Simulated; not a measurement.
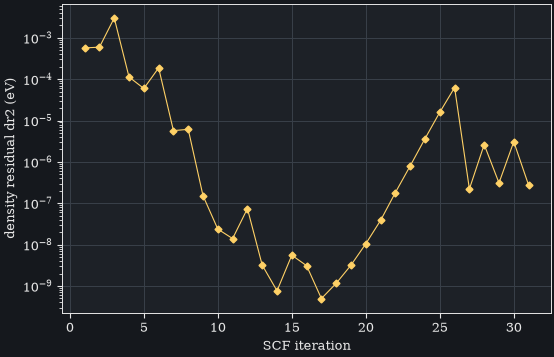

The plot shows the SCF iterations of a calculation: density residual dr2. The run starts from the density of an earlier run.

The run: NaNiO$_{2}$ (C2/m, 4 atoms in the cell), by DFT PBE+U, spin-orbit coupling, plane waves, PAW; cutoff 420 eV, 12×12×6 k-mesh, Gaussian smearing of 0.05 eV, U = 6.2 eV on Ni d.

> Was self-consistency reached?

It did not finish: the time limit cut it off after 31 iterations. The residual wanders between about 4 × 10⁻⁸ and 6 × 10⁻⁵ over the last 11 steps, with no lasting fall. After iteration 31 the program gave up density mixing and went on by direct minimisation of the free energy.

> Read the residual at the first and at the last step drawn.

It starts near 6 × 10⁻⁴ and ends near 3 × 10⁻⁷ eV.

Time and hardware: the PBE+U single point with spin-orbit coupling behind this was stopped at its time limit after 5.2 min of wall time on 4 threads of Intel Xeon Platinum 8259CL (Skylake/Cascade Lake). Shared host; development build.
